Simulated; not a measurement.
# Vibrational modes of SiO₂

Stishovite (SiO₂) in the tetragonal space group P4₂/mnm. Drawn are two of the zone-centre modes. The arrows give direction and relative size of each atom's displacement. Modes computed with LDA from force constants that density-functional perturbation theory gave on 2 × 2 × 4 wavevectors (a plane-wave cutoff of 420 eV and 6 × 6 × 8 k-points), at the computed lattice constants.

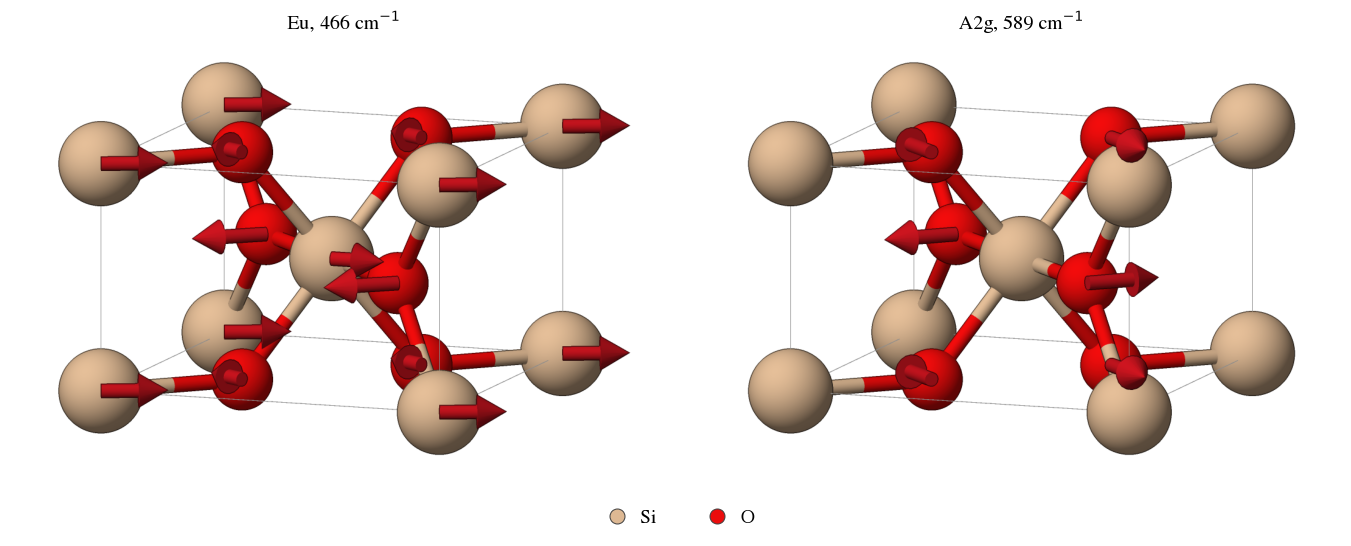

The Eu mode at 466 cm⁻¹ is twofold, so the motion can also point elsewhere; in it O has 57 % of the kinetic energy. It absorbs infrared light. The A2g mode at 589 cm⁻¹: the Si atoms stay at rest and the O atoms move. It absorbs no infrared light. The electric field that a polar vibration sets up near the zone centre splits off a longitudinal mode at a higher frequency, which isn't drawn here.

Measured cost: 1.7 min on 4 threads of Arm Neoverse V2, shared host (DFPT phonons, LDA, SiO2, 6 atoms, k-mesh 6×6×8, cutoff 420 eV, q-mesh 2×2×4).
